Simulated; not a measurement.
# Run report: H2, geometry relaxation

System: H2.
Method: RKS PBE0-D4/def2-TZVP.

Figures and captions count atoms from 1; the log counts them from 0 in places.

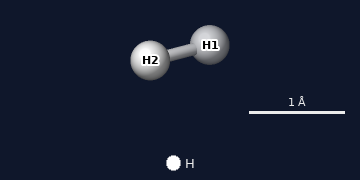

Fig. 1: The structure as given in the input (ball-and-stick view, seen at a tilt; atoms are numbered from 1 in the order of the input). Bond lengths as drawn: H–H 0.75 Å.

**The input**
```yaml
crystal:
  periodic: [false, false, false]
  atoms:
    - {symbol: H, position_ang: [1.508051, 2.098291, -0.868606]}
    - {symbol: H, position_ang: [2.067620, 2.054883, -1.361559]}
basis:
  gaussian: {orbitals: def2-TZVP}
hamiltonian: {xc: pbe0, dispersion: d4}
relax: {f_tol: 0.005, max_steps: 200}
```

Run on 4 threads of Arm Neoverse V1, 23 GiB of memory available, shared host.

Launched with:
```bash
dft run in.yaml --threads 4 --pin off --events-out ev --progress --plain --max-ram 9574MiB
```

**The program's output**
```
Functional definition: PBE0
  name "PBE0"
  cite "Adamo & Barone, J. Chem. Phys. 110, 6158 (1999) doi:10.1063/1.478522"
  cite "Perdew, Burke & Ernzerhof, Phys. Rev. Lett. 77, 3865 (1996) doi:10.1103/PhysRevLett.77.3865"
  parent pbe
  parameter a = 0.25
  parameter kappa = 0.804
  parameter beta = 0.06672455060314922
  exchange = (1 - a)*pbe_x(kappa = kappa, mu = beta*pi^2/3) + a*exact_x
  correlation = pbe_c(beta = beta)
88 factors; their error is unknown
mean field evaluation 1: about -31.7045 eV, gradient 5.0e0 eV
mean field evaluation 2: about -31.7888 eV, gradient 7.3e-1 eV
mean field evaluation 4: about -31.7886 eV, gradient 6.0e-2 eV
mean field evaluation 8: about -31.7886 eV, gradient 1.7e-5 eV
mean field -31.78863850 eV, -1.1682109178 hartree, gradient 1.7e-5 eV, S^2 0.000000; 0 other end points of the search recorded, 0 dependent functions left out
the calculation of the forces begins
reference -31.78865437 eV, -1.1682115010 hartree; 1, 1 occupied and 11, 11 virtual orbitals, 88 factors
relax step   1: F+E_penalty+E_count = -31.79024534 eV  Δ(F+E_penalty+E_count) = +0.000e0 eV  max|allowed force component| = 2.375e-2 eV/Å  Δτ_max = 0.0000 Å  (15 SCF iters, accepted)
these checks for a lower state are left out or cut short: starts, cluster_reference, orbital_swaps, neighbouring_geometries, increment
88 factors; their error is unknown
mean field -31.78865274 eV, -1.1682114412 hartree, gradient 6.2e-5 eV, S^2 0.000000; 0 other end points of the search recorded, 0 dependent functions left out
the calculation of the forces begins
reference -31.78866861 eV, -1.1682120241 hartree; 1, 1 occupied and 11, 11 virtual orbitals, 88 factors
relax step   2: F+E_penalty+E_count = -31.79025929 eV  Δ(F+E_penalty+E_count) = -1.395e-5 eV  max|allowed force component| = 5.921e-4 eV/Å  Δτ_max = 0.0004 Å  (12 SCF iters, accepted)
88 factors; their error is unknown
mean field evaluation 16: about -31.7887 eV, gradient 6.2e-5 eV
mean field -31.78865274 eV, -1.1682114412 hartree, gradient 6.2e-5 eV, S^2 0.000000; 1 other end points of the search recorded, 0 dependent functions left out
the calculation of the forces begins
reference -31.78866861 eV, -1.1682120241 hartree; 1, 1 occupied and 11, 11 virtual orbitals, 88 factors
Total energy: -31.79027515 eV, -1.1682710636 hartree
Atom 0 at     1.508373     2.098266    -0.868889 Å, force     0.000592    -0.000046    -0.000522 eV/Å
Atom 1 at     2.067298     2.054908    -1.361276 Å, force    -0.000592     0.000046     0.000522 eV/Å
Dipole moment:     0.000000    -0.000000    -0.000000 e Å
```

**Trajectory as extended XYZ (Å, eV, eV/Å), 2 frames, from step=1 to step=2**
```
2
Properties=species:S:1:pos:R:3:forces:R:3 step=1 energy=-31.79024
H     1.5081    2.0983   -0.8686    0.0237  -0.0018  -0.0209
H     2.0676    2.0549   -1.3616   -0.0237   0.0018   0.0209
2
Properties=species:S:1:pos:R:3:forces:R:3 step=2 energy=-31.79026
H     1.5084    2.0983   -0.8689    0.0006   0.0000  -0.0005
H     2.0673    2.0549   -1.3613   -0.0006   0.0000   0.0005
```

**Summary**

- outcome: converged
- total energy: −31.7903 eV
- mean-field energy: −31.7887 eV
- dispersion energy: −0.0016 eV
- SCF solution under orbital rotations: stable
- largest force (length of the vector) at the end: 0.001 eV/Å
- dipole moment: 0.00 D
- peak memory: 0.49 GiB

Run time: the PBE0-D4/def2-TZVP relaxation behind this (2 atoms in its input) took 0.15 s on 4 threads of Arm Neoverse V1. The machine was shared, so the time is rough. The program was a development build.
